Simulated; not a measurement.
# OH on TaN (100), part 2 of 3

Aim: for TaN, adsorb OH from several starts and take the binding apart.

DFT PBE+D3(BJ), scalar-relativistic, plane waves, PAW. The steps go on from the part before.

### 3 OH, anchor, over a hollow (nearest H) site

input.yaml: that of step 2 with these lines changed.

```diff
@@ -46,4 +46,4 @@
     - { symbol: H, position: [0.25, 0.25, 0.5325704611] }
-    - { symbol: O, position: [0.9051528567, 0.5947644319, 0.6581062676], spin: 1.0 }
-    - { symbol: H, position: [0.929048354, 0.6546754999, 0.6917100386] }
+    - { symbol: O, position: [0.1982823811, 0.6350785227, 0.6393950769], spin: 1.0 }
+    - { symbol: H, position: [0.1341864359, 0.6278646007, 0.6729988479] }
 basis:
@@ -61,6 +61,2 @@
   populations: true
-  write_density: true
-  write_potential: true
-  elf: true
-  volumetric_format: npy
 magnetization:
```

Run with:

```sh
$ dft run input.yaml --threads 8 --pin off --max-ram 20480MiB --backend cpu --events-out ev --progress --plain --runs-dir out
```

Output:

```text
Warning: RAYON_NUM_THREADS=8 ignored (pool sized by the plan → 8); use --threads N
Engine: dft, aarch64-unknown-linux-gnu
Pseudopotentials: kind: paw
Pseudopotential: Ta, paw, valence charge 13, recommended cutoff 420 eV (normal), Ta.paw
Pseudopotential: N, paw, valence charge 5, recommended cutoff 420 eV (normal), N.paw
Pseudopotential: H, paw, valence charge 1, recommended cutoff 420 eV (normal), H.paw
Pseudopotential: O, paw, valence charge 6, recommended cutoff 420 eV (normal), O.paw
Functional definition: PBE
  parameter kappa = 0.804
  parameter beta = 0.06672455060314922
  exchange = pbe_x(kappa = kappa, mu = beta*pi^2/3)
  correlation = pbe_c(beta = beta)
Crystal: 42 atoms, lattice volume = 1007.133 Å³
Basis set: ecut = 420 eV, 19723 PW (Γ), exchange–correlation on 90×90×360 points (8 copies of the dense FFT grid, shifted against one another)
Bands: 170, of which v1, the nominal top of the filled ones, is band 128 counted from 1 (127 counted from 0)
Symmetry: 1 space group operations
k-points: 5 of 9 (time reversal used)
Non-local potential: Ta, projectors of the file, l = 0: 3, l = 1: 2, l = 2: 2, l = 3: 1
Non-local potential: N, projectors of the file, l = 0: 2, l = 1: 2, l = 2: 1
Non-local potential: H, projectors of the file, l = 0: 2, l = 1: 1
Non-local potential: O, projectors of the file, l = 0: 2, l = 1: 2, l = 2: 1
PAW form: soft (Blöchl's): semilocal exchange-correlation on the pseudo side does not see the compensation charge
PAW one-centre angular grid: Ta, 590 points (default); XC on 64 Gauss nodes
PAW one-centre angular grid: N, 110 points (default); XC on 64 Gauss nodes
PAW one-centre angular grid: H, 110 points (default); XC on 64 Gauss nodes
PAW one-centre angular grid: O, 110 points (default); XC on 64 Gauss nodes
Starting moments: Σ|m| = 1 μB on 1 of 42 sites
Initial wavefunctions: pseudopotential atomic-orbital guess
Functional: x = pbe(κ = 0.804, μ = 0.2195149727645171), c = pbe(β = 0.06672455060314922)
SCF iter   1: F=—  HF=-126160.322451 eV  |F-HF|=—  |Δ(HF+E_count)|=         —  Δρ=5.08e-2 (↑4.99e-2 ↓5.08e-2)  dr2=1.80e2  dr2_m=1.38e-1  M=0.555 μB ∫|m|=0.673 μB  β_m=0.67  ethr=3.10e-3  p=0.000 e·Å  D=2.20e-7 V/Å  ΔV_dip=-0.00 eV  dr2_dipole=2.01e1  V_vac-E_F(+/−)=6.25/6.25 eV  ⟨swp⟩=7.8  Hψ=8272  notcnv=0  defer=40
Mixer restart at iter 1: flushing history
efield: sawtooth ramp at fractional position 0.9692 (placed from the atoms, in the widest stretch of the axis that holds none; the zero of the levels goes with the place), width 0.0400; the density the first Hamiltonian is built on has a dipole p = 0.000 e·Å; the dipole correction subtracts the counter field D = 2.20e-7 V/Å, which shifts the + side's vacuum level by -0.00 eV against the − side's; the planar-averaged density in the ramp window peaks in size at 4.1e-6 e/Å³
preconditioner: auto → LDOS  [metal: Δε(μ)=0.012 eV  Ē_g=11.815 eV  σ=0.100 eV  W_gap=0.07  n_scr=158 (ndim 8)  ℏωp=14.8 eV  f_vac=0.575  D(μ)=34.93/eV (n_scr^D=288)]
spin=Collinear: LDOS preconditioning applied to the charge; magnetization (m = ρ↑ − ρ↓) channel mixes plain (no charge-response kernel on spin).
SCF iter   2: F=—  HF=-126142.717813 eV  |F-HF|=—  |Δ(HF+E_count)|=    1.76e1  Δρ=3.38e-2 (↑3.32e-2 ↓3.38e-2)  dr2=9.52e1  dr2_m=7.46e-2  M=0.421 μB ∫|m|=0.552 μB  β_m=0.51  ethr=3.10e-3  p=-0.043 e·Å  D=-7.79e-3 V/Å  ΔV_dip=0.20 eV  dr2_dipole=1.57e1  V_vac-E_F(+/−)=5.51/5.30 eV  ⟨swp⟩=3.0  Hψ=2991  notcnv=0  defer=342
density mixer auto → msr1: a metal under ldos (density of states about μ 1.09 of a free-electron gas's, 158 screened modes)
SCF iter   3: F=—  HF=-126130.319089 eV  |F-HF|=—  |Δ(HF+E_count)|=    1.24e1  Δρ=1.34e-2 (↑1.34e-2 ↓1.34e-2)  dr2=8.65e0  dr2_m=3.85e-2  M=0.216 μB ∫|m|=0.352 μB  β_m=0.61  ethr=3.10e-3  p=-0.227 e·Å  D=-4.07e-2 V/Å  ΔV_dip=1.07 eV  dr2_dipole=6.18e-1  V_vac-E_F(+/−)=4.74/3.67 eV  ⟨swp⟩=4.6  Hψ=3829  notcnv=0  defer=340
SCF iter   4: F=—  HF=-126128.924580 eV  |F-HF|=—  |Δ(HF+E_count)|=    1.39e0  Δρ=5.26e-3 (↑5.15e-3 ↓5.26e-3)  dr2=1.12e0  dr2_m=3.23e-3  M=0.235 μB ∫|m|=0.328 μB  β_m=0.74  ethr=3.10e-3  p=-0.272 e·Å  D=-4.88e-2 V/Å  ΔV_dip=1.28 eV  dr2_dipole=7.00e-2  V_vac-E_F(+/−)=4.98/3.70 eV  ⟨swp⟩=2.3  Hψ=2566  notcnv=0  defer=346
SCF iter   5: F=—  HF=-126128.878473 eV  |F-HF|=—  |Δ(HF+E_count)|=   4.61e-2  Δρ=1.71e-3 (↑1.52e-3 ↓1.71e-3)  dr2=1.17e-1  dr2_m=5.33e-3  M=0.315 μB ∫|m|=0.399 μB  β_m=0.76  ethr=4.37e-4  p=-0.296 e·Å  D=-5.32e-2 V/Å  ΔV_dip=1.39 eV  dr2_dipole=1.27e-2  V_vac-E_F(+/−)=5.17/3.78 eV  ⟨swp⟩=2.0  Hψ=2519  notcnv=0  defer=346
SCF iter   6: F=—  HF=-126128.899317 eV  |F-HF|=—  |Δ(HF+E_count)|=         —  Δρ=1.81e-3 (↑1.12e-3 ↓1.81e-3)  dr2=1.33e-2  dr2_m=1.68e-2  M=0.424 μB ∫|m|=0.519 μB  β_m=0.76  ethr=4.57e-5  p=-0.315 e·Å  D=-5.66e-2 V/Å  ΔV_dip=1.48 eV  dr2_dipole=2.05e-3  V_vac-E_F(+/−)=5.32/3.84 eV  ⟨swp⟩=3.4  Hψ=3052  notcnv=0  defer=342
SCF iter   7: F=—  HF=-126128.904615 eV  |F-HF|=—  |Δ(HF+E_count)|=   5.30e-3  Δρ=1.22e-3 (↑4.39e-4 ↓1.22e-3)  dr2=1.84e-2  dr2_m=5.75e-3  M=0.454 μB ∫|m|=0.562 μB  β_m=0.88  ethr=5.21e-6  p=-0.311 e·Å  D=-5.58e-2 V/Å  ΔV_dip=1.46 eV  dr2_dipole=5.34e-3  V_vac-E_F(+/−)=5.32/3.85 eV  ⟨swp⟩=2.8  Hψ=2946  notcnv=0  defer=342
SCF iter   8: F=—  HF=-126128.905603 eV  |F-HF|=—  |Δ(HF+E_count)|=   9.89e-4  Δρ=2.55e-4 (↑2.55e-4 ↓2.12e-4)  dr2=1.64e-2  dr2_m=2.94e-5  M=0.466 μB ∫|m|=0.593 μB  β_m=0.84  ethr=5.21e-6  p=-0.295 e·Å  D=-5.31e-2 V/Å  ΔV_dip=1.39 eV  dr2_dipole=7.19e-3  V_vac-E_F(+/−)=5.27/3.88 eV  ⟨swp⟩=2.5  Hψ=2913  notcnv=0  defer=342
SCF iter   9: F=—  HF=-126128.905697 eV  |F-HF|=—  |Δ(HF+E_count)|=   9.31e-5  Δρ=2.09e-4 (↑2.08e-4 ↓2.09e-4)  dr2=3.17e-3  dr2_m=1.90e-4  M=0.451 μB ∫|m|=0.581 μB  β_m=0.75  ethr=5.21e-6  p=-0.287 e·Å  D=-5.15e-2 V/Å  ΔV_dip=1.35 eV  dr2_dipole=1.02e-3  V_vac-E_F(+/−)=5.23/3.88 eV  ⟨swp⟩=2.2  Hψ=2057  notcnv=0  defer=342
SCF iter  10: F=—  HF=-126128.905925 eV  |F-HF|=—  |Δ(HF+E_count)|=   2.29e-4  Δρ=6.76e-5 (↑3.72e-5 ↓6.76e-5)  dr2=7.94e-5  dr2_m=7.67e-6  M=0.434 μB ∫|m|=0.564 μB  β_m=0.80  ethr=1.24e-6  p=-0.283 e·Å  D=-5.09e-2 V/Å  ΔV_dip=1.33 eV  dr2_dipole=1.10e-6  V_vac-E_F(+/−)=5.22/3.88 eV  ⟨swp⟩=2.3  Hψ=2474  notcnv=0  defer=342
SCF iter  11: F=—  HF=-126128.906002 eV  |F-HF|=—  |Δ(HF+E_count)|=   7.71e-5  Δρ=1.75e-5 (↑1.75e-5 ↓1.73e-5)  dr2=3.27e-5  dr2_m=2.95e-7  M=0.434 μB ∫|m|=0.564 μB  β_m=0.81  ethr=3.11e-8  p=-0.284 e·Å  D=-5.10e-2 V/Å  ΔV_dip=1.33 eV  dr2_dipole=6.15e-6  V_vac-E_F(+/−)=5.22/3.88 eV  ⟨swp⟩=2.9  Hψ=2878  notcnv=0  defer=342
SCF iter  12: F=—  HF=-126128.906010 eV  |F-HF|=—  |Δ(HF+E_count)|=   7.89e-6  Δρ=7.15e-6 (↑7.15e-6 ↓7.13e-6)  dr2=4.76e-6  dr2_m=1.49e-7  M=0.434 μB ∫|m|=0.566 μB  β_m=0.91  ethr=1.28e-8  p=-0.283 e·Å  D=-5.09e-2 V/Å  ΔV_dip=1.33 eV  dr2_dipole=9.81e-8  V_vac-E_F(+/−)=5.22/3.89 eV  ⟨swp⟩=2.0  Hψ=2208  notcnv=0  defer=342
SCF iter  13: F=—  HF=-126128.906013 eV  |F-HF|=—  |Δ(HF+E_count)|=   2.22e-6  Δρ=1.17e-5 (↑3.87e-6 ↓1.17e-5)  dr2=5.27e-6  dr2_m=3.15e-7  M=0.432 μB ∫|m|=0.566 μB  β_m=0.84  ethr=1.87e-9  p=-0.283 e·Å  D=-5.08e-2 V/Å  ΔV_dip=1.33 eV  dr2_dipole=1.79e-6  V_vac-E_F(+/−)=5.22/3.89 eV  ⟨swp⟩=14.5  Hψ=9952  notcnv=0
SCF iter  14: F=-126128.906011 eV  HF=-126128.906013 eV  |F-HF|=1.58e-6  |Δ(HF+E_count)|=   4.86e-7  Δρ=6.81e-6 (↑1.38e-6 ↓6.81e-6)  dr2=1.37e-6  dr2_m=1.10e-7  M=0.432 μB ∫|m|=0.566 μB  ethr=1.87e-9  p=-0.283 e·Å  D=-5.08e-2 V/Å  ΔV_dip=1.33 eV  dr2_dipole=4.30e-7  V_vac-E_F(+/−)=5.22/3.89 eV  ⟨swp⟩=5.8  Hψ=3730  notcnv=0
SCF 1 converged in 14 iterations: F = -126128.906011 eV  dr2 = 1.37e-6
relax step   1: F+E_penalty+E_count = -126128.90601147 eV  Δ(F+E_penalty+E_count) = +0.000e0 eV  max|allowed force component| = 1.373e0 eV/Å  Δτ_max = 0.0000 Å  (14 SCF iters, dr2 threshold 4.00e-5 eV, accepted)
[... from here on, the SCF cycles and remarks between the steps are left out, and one step in 2 is shown ...]
relax step   2: F+E_penalty+E_count = -126129.15105001 eV  Δ(F+E_penalty+E_count) = -2.450e-1 eV  max|allowed force component| = 8.732e-1 eV/Å  Δτ_max = 0.1949 Å  (10 SCF iters, dr2 threshold 1.00e-4 eV, accepted)
relax step   4: F+E_penalty+E_count = -126129.54109583 eV  Δ(F+E_penalty+E_count) = -1.680e-1 eV  max|allowed force component| = 9.346e-1 eV/Å  Δτ_max = 0.1952 Å  (7 SCF iters, dr2 threshold 1.00e-4 eV, accepted)
relax step   6: F+E_penalty+E_count = -126129.83298736 eV  Δ(F+E_penalty+E_count) = -1.635e-1 eV  max|allowed force component| = 5.608e-1 eV/Å  Δτ_max = 0.2000 Å  (6 SCF iters, dr2 threshold 1.00e-4 eV, accepted)
relax step   8: F+E_penalty+E_count = -126130.22331393 eV  Δ(F+E_penalty+E_count) = -2.204e-1 eV  max|allowed force component| = 8.303e-1 eV/Å  Δτ_max = 0.1959 Å  (7 SCF iters, dr2 threshold 1.00e-4 eV, accepted)
relax step  10: F+E_penalty+E_count = -126130.59444831 eV  Δ(F+E_penalty+E_count) = -1.744e-1 eV  max|allowed force component| = 9.243e-1 eV/Å  Δτ_max = 0.1987 Å  (6 SCF iters, dr2 threshold 1.00e-4 eV, accepted)
relax step  12: F+E_penalty+E_count = -126130.83901852 eV  Δ(F+E_penalty+E_count) = -8.468e-2 eV  max|allowed force component| = 1.872e-1 eV/Å  Δτ_max = 0.2000 Å  (7 SCF iters, dr2 threshold 9.93e-5 eV, accepted)
relax step  14: F+E_penalty+E_count = -126130.88167100 eV  Δ(F+E_penalty+E_count) = -3.237e-3 eV  max|allowed force component| = 2.744e-2 eV/Å  Δτ_max = 0.0432 Å  (8 SCF iters, accepted)
SCF converged after 8 iterations
Magnetization: 0.0001 μB (127.5000 up, 127.5000 down)
Absolute magnetization: 0.0001 μB (∫|ρ↑−ρ↓|, with the PAW one-centre terms)
Spin contamination: 0.0000 ħ² per cell (⟨S²⟩ above its minimum at these occupations)
Per-site moments (μB) at R_I (Å): [(-1.548271109559604e-6, 0.9044301169729813), (5.981681752356097e-7, 0.9044301169729813), (5.884819700979759e-6, 0.9044301169729813), (6.474848262708327e-6, 0.9044301169729815), (-2.3281874387578951e-7, 0.9044301169729815), (-4.2770296916463766e-7, 0.9044301169729813), (6.231981878795147e-8, 0.9044301169729813), (8.916626479889314e-8, 0.9044301169729813), (8.705112655377182e-7, 0.9044301169729813), (6.374091633412286e-7, 0.9044301169729813), (3.777022848308863e-7, 0.9044301169729813), (5.855044093357392e-7, 0.9044301169729815), (9.205968035448245e-7, 0.9044301169729813), (7.347638115165341e-7, 0.9044301169729813), (1.5061292180267267e-7, 0.9044301169729813), (-3.009071967658705e-8, 0.9044301169729815), (6.772666922748901e-8, 0.8399725509353322), (2.211535676378215e-7, 0.8271583097909728), (1.057157602985096e-6, 0.8276172720892999), (1.0601956998397133e-6, 0.8400375510183093), (3.9157666409937105e-8, 0.43109965437610387), (2.4506875955003283e-8, 0.4274174608175141), (3.173546855677707e-8, 0.42522436757811183), (5.954812206269785e-8, 0.4238295031648992), (2.1568408980430383e-7, 0.42665514968734164), (3.42267868628196e-9, 0.42975812467155705), (2.106508783600878e-7, 0.4296395825607843), (3.0774130896257566e-7, 0.4266685327876236), (-2.1379353685244604e-8, 0.42665514968734164), (2.513330374753256e-8, 0.42975812467155705), (1.3979307961328652e-8, 0.4320786602868566), (1.1923943601866604e-8, 0.43285069683752536), (-1.558451363656743e-9, 0.4330903192814617), (-3.2554264962617957e-10, 0.43220467292753223), (2.852796257722765e-8, 0.4296395825607843), (1.3045133860467363e-8, 0.4266685327876236), (5.0680013371768824e-8, 0.43109965437610387), (5.8114502362673754e-8, 0.4274174608175141), (-1.5004381311623228e-8, 0.42522436757811183), (-7.884894212182999e-9, 0.4238295031648992), (9.426362007654061e-8, 0.3995738836118694), (-2.3800366076356932e-8, 0.3995738836118694)]
Free energy (F): -126130.881671 eV
Harris-Foulkes:  -126130.881671 eV  (|F-HF|=1.46e-8)
Internal energy: -126130.789976 eV  (E = F + TS)
E sigma→0 (E₀):  -126130.835824 eV
Entropy (-TS):   -0.091695 eV (-2.183 meV/atom)
Fermi energy:    2.960292 eV
Dipole field:    D = -0.031111 V/Å  (p = -0.173155 e·Å, saw-weighted, corrected)
Work function:   Φ+ = 4.5215 eV   Φ− = 3.7068 eV
Levels:          The Fermi level and band energies are counted from a zero that moves with the ramp; work functions are not
--- Per-component energies (eV) ---
  E_band       = -4647.130542
  E_kinetic    = 6862.029156
  E_local      = -319358.011185  (includes V_loc(G=0)·N_el)
  E_nonlocal   = 970.793215
  E_hartree    = 156262.493496
  E_xc         = -3777.264770
  E_vxc        = -3921.320370  (∫ρ·V_xc dr)
  E_paw        = -102964.314873  (= ΣΔE_a)
  E_vpaw       = -1710.828876  (= ΣTr[D̂ρ^β])
  E_aug_tail   = -0.010276  (compensation charges beyond the density's cutoff)
  E_efield     = 0.002693  (sawtooth field / dipole correction)
  E_vefield    = -14.766567  (∫n·V_field dr)
  E_ewald      = 135882.812021
  E_disp       = -9.319453  (pairwise vdW)
  E_smearing   = -0.091695  (= −TS)
  E_closure    = 0.000000  (closes the sum)
  Σ components = -126130.881671   (vs F -126130.881671, Δ=0.00e0)
--- Forces (eV/Å), atoms counted from 1 ---
  atom   1  Ta    -0.05089659    -0.00062040     2.30154671
  atom   2  Ta    -0.07007841     0.00468076     2.17400318
  atom   3  Ta     0.06975806    -0.00463950     2.17641592
  atom   4  Ta     0.04959919     0.00214917     2.30388920
  atom   5  N      0.00023407    -0.00058634    -1.65159977
  atom   6  N      0.00184777    -0.00063199    -1.70062965
  atom   7  N      0.00046564     0.00018262    -1.13222443
  atom   8  N     -0.00141005    -0.00023562    -1.22508764
  atom   9  Ta    -0.00187635     0.00043353    -0.71814057
  atom  10  Ta    -0.00043163    -0.00042132    -0.47519694
  atom  11  Ta    -0.00189411     0.00115069     0.36868370
  atom  12  Ta    -0.00214482     0.00039980    -0.40177418
  atom  13  N      0.17981777     0.00743446    -0.66432835
  atom  14  N      0.18569296     0.01076765    -0.33678443
  atom  15  N     -0.18827043    -0.00995046    -0.34504573
  atom  16  N     -0.18172693    -0.00737029    -0.66990255
  atom  17  Ta     0.00831763    -0.01637876     0.01553241
  atom  18  Ta     0.00462044     0.00275971    -0.00514905
  atom  19  Ta    -0.00794253    -0.00226694    -0.00579842
  atom  20  Ta    -0.00353625     0.01075592     0.01383150
  atom  21  N      0.00657550     0.00035761    -0.00366707
  atom  22  N      0.00824903    -0.00402535     0.00836143
  atom  23  N     -0.01066321     0.00840863    -0.00724184
  atom  24  N     -0.00124780     0.00165999    -0.00660662
  atom  25  N      0.00629422    -0.00970598     0.00561356
  atom  26  N     -0.02233535     0.00656022     0.02368198
  atom  27  N      0.01183816    -0.02288278     0.02743977
  atom  28  N     -0.00075286     0.00901103    -0.00022200
  atom  29  H      0.00469236    -0.00046058    -0.00644547
  atom  30  H      0.01186189    -0.00128545    -0.00071030
  atom  31  H      0.00042494     0.00738638    -0.02199974
  atom  32  H      0.00001073    -0.00121457    -0.00731531
  atom  33  H     -0.00030405     0.00295142    -0.01285670
  atom  34  H     -0.00279949     0.00105127    -0.01741297
  atom  35  H     -0.00902606     0.00551694    -0.00804968
  atom  36  H     -0.00365036    -0.00082754    -0.00054884
  atom  37  H     -0.00559369    -0.00190932     0.00866942
  atom  38  H      0.00362983     0.00013059    -0.00435206
  atom  39  H      0.00576917    -0.00157930     0.00003821
  atom  40  H      0.00158413     0.00137757    -0.00078360
  atom  41  O      0.00191180    -0.00083401     0.00288968
  atom  42  H      0.00340723     0.00268601    -0.00076493
  max |Σ_I F_I| component: 4.22e-5 eV/Å
--- Band table (eV; the first three rows and the last of 10) ---
[... 4 lines left out ...]
--- Relaxed structure (14 steps of the walk, 14 accepted, 0 SCFs on fresh bases) ---
  F+E_penalty+E_count = -126130.88167100 eV   max|allowed force component| = 2.744e-2 eV/Å
  atoms:
    - { symbol: Ta, position: [0.5, 0.5, 0.3054888271] }
    - { symbol: Ta, position: [0.5, 0.0, 0.3054888271] }
    - { symbol: Ta, position: [0.0, 0.5, 0.3054888271] }
    - { symbol: Ta, position: [0.0, 0.0, 0.3054888271] }
    - { symbol: N, position: [0.25, 0.25, 0.3054888271] }
    - { symbol: N, position: [0.25, 0.75, 0.3054888271] }
    - { symbol: N, position: [0.75, 0.25, 0.3054888271] }
    - { symbol: N, position: [0.75, 0.75, 0.3054888271] }
    - { symbol: Ta, position: [0.75, 0.75, 0.38921406830000005] }
    - { symbol: Ta, position: [0.75, 0.25, 0.38921406830000005] }
    - { symbol: Ta, position: [0.25, 0.75, 0.38921406830000005] }
    - { symbol: Ta, position: [0.25, 0.25, 0.38921406830000005] }
    - { symbol: N, position: [0.5, 0.5, 0.38921406830000005] }
    - { symbol: N, position: [0.5, 0.0, 0.38921406830000005] }
    - { symbol: N, position: [0.0, 0.5, 0.38921406830000005] }
    - { symbol: N, position: [0.0, 0.0, 0.38921406830000005] }
    - { symbol: Ta, position: [0.027231269867863277, -0.0025123791007337134, 0.4762210178790212] }
    - { symbol: Ta, position: [0.02480132534945385, 0.5026185694462252, 0.47667708392132946] }
    - { symbol: Ta, position: [0.4747912584193065, -0.0027503677968506884, 0.4767104911130826] }
    - { symbol: Ta, position: [0.47235847088875293, 0.5027581172044162, 0.4762387420969805] }
    - { symbol: N, position: [0.7495910610175427, 0.7500597367772778, 0.4744401260209679] }
    - { symbol: N, position: [0.749622821688854, 0.2500992750537149, 0.4753551683875307] }
    - { symbol: N, position: [0.24974892444173633, 0.7499546879442354, 0.5036272009650886] }
    - { symbol: N, position: [0.24978688074356828, 0.25001550498161734, 0.5007631890922076] }
    - { symbol: N, position: [-0.02282192939664428, 0.011725718168675356, 0.5529965363894644] }
    - { symbol: N, position: [-0.03328296162608525, 0.49824720287956326, 0.5519964109836316] }
    - { symbol: N, position: [0.5325782026126238, 0.0020359393690106836, 0.5520844158573057] }
    - { symbol: N, position: [0.5221400538007965, 0.48828095878693606, 0.5530277502704599] }
    - { symbol: H, position: [0.9694878800489181, 0.16579456428906597, 0.5680128156069135] }
    - { symbol: H, position: [0.8070158287247431, 0.5069410408059026, 0.5641714903876723] }
    - { symbol: H, position: [0.4299505675707372, -0.060766882781918746, 0.5801565419029062] }
    - { symbol: H, position: [0.4449119727146366, 0.587054873292998, 0.5799352431312647] }
    - { symbol: H, position: [0.054357083884194406, 0.9129260811292406, 0.5799396476399309] }
    - { symbol: H, position: [0.06939324687251087, 0.5610824320785025, 0.5800711329750583] }
    - { symbol: H, position: [0.6921521452206238, 0.9926838437708683, 0.5642898265860252] }
    - { symbol: H, position: [0.5293608355083705, 0.33406631227209166, 0.5679762746386828] }
    - { symbol: H, position: [0.7508310020888015, 0.7500980556510917, 0.5143469622623581] }
    - { symbol: H, position: [0.7494422010119745, 0.2499163950572949, 0.5149221696922753] }
    - { symbol: H, position: [0.24935219848316276, 0.7499299187373745, 0.5429911166977008] }
    - { symbol: H, position: [0.249648157614144, 0.2499673942842268, 0.5399980760602507] }
    - { symbol: O, position: [0.24914501715925919, 0.7500165188635679, 0.6108257948855641] }
    - { symbol: H, position: [0.2474405481856141, 0.7482544798595068, 0.6478107409067264] }
--- Löwdin populations: 42 sites ---
  site symbol       q [e]    m [muB]
     0     Ta     12.1553    -0.0000
     1     Ta     12.1675     0.0000
     2     Ta     12.1677     0.0000
     3     Ta     12.1554     0.0000
     4      N      5.7334    -0.0000
     5      N      5.7392    -0.0000
     6      N      5.7399    -0.0000
     7      N      5.7426    -0.0000
     8     Ta     12.1752     0.0000
     9     Ta     12.1818     0.0000
    10     Ta     12.3361     0.0000
    11     Ta     12.3221     0.0000
    12      N      5.6875     0.0000
    13      N      5.6929     0.0000
    14      N      5.6928     0.0000
    15      N      5.6874     0.0000
    16     Ta     12.0838    -0.0000
    17     Ta     12.0734     0.0000
    18     Ta     12.0730     0.0000
    19     Ta     12.0832     0.0000
    20      N      5.8137     0.0000
    21      N      5.8144     0.0000
    22      N      5.6081     0.0000
    23      N      5.6283     0.0000
    24      N      5.7562     0.0000
    25      N      5.7465     0.0000
    26      N      5.7470     0.0000
    27      N      5.7559     0.0000
    28      H      0.7259    -0.0000
    29      H      0.7246     0.0000
    30      H      0.7073     0.0000
    31      H      0.7070     0.0000
    32      H      0.7071    -0.0000
    33      H      0.7078    -0.0000
    34      H      0.7243     0.0000
    35      H      0.7260     0.0000
    36      H      0.6755     0.0000
    37      H      0.6900     0.0000
    38      H      0.7166    -0.0000
    39      H      0.7190    -0.0000
    40      O      6.8335     0.0000
    41      H      0.6126    -0.0000
  spilling = 0.005736 (of n_electrons = 255.000000)
```

It took 12 min on 8 threads of Arm Neoverse V1, shared host; peak memory 6.1 GiB.

Step by step:

```
step  energy from step 1 (eV/cell)  largest force component (eV/Å)
   1                        0.0000                          1.3730
   2                       -0.2450                          0.8732
   3                       -0.4671                          0.5308
   4                       -0.6351                          0.9346
   5                       -0.7635                          0.7770
   6                       -0.9270                          0.5608
   7                       -1.0969                          0.7469
   8                       -1.3173                          0.8303
   9                       -1.5140                          1.0867
  10                       -1.6884                          0.9243
  11                       -1.8483                          0.5396
  12                       -1.9330                          0.1872
  13                       -1.9724                          0.0979
  14                       -1.9757                          0.0274
```

Step 1 is the start.

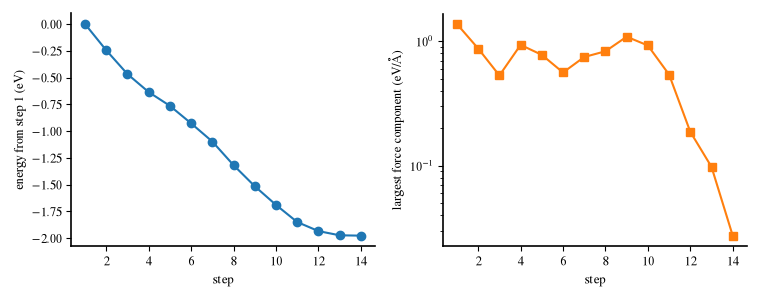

Energy and largest force along the relaxation.

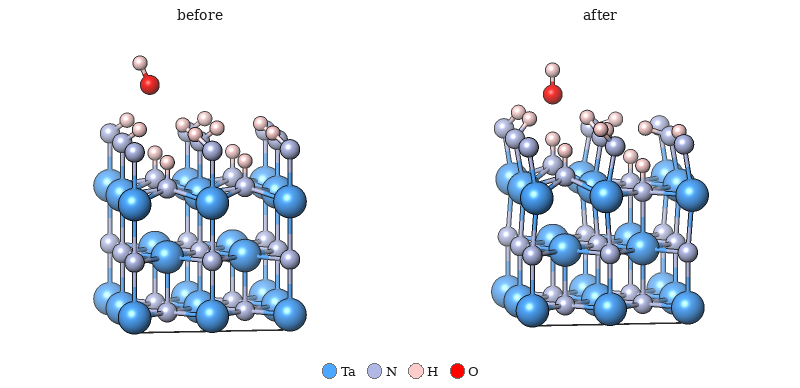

The structure before (left) and after (right) the relaxation, drawn at the same scale.

This gives work function 4.52 eV (top face), 3.71 eV (bottom face); dipole along +c -0.173 e·Å per cell.

[end of part 2 of 3]
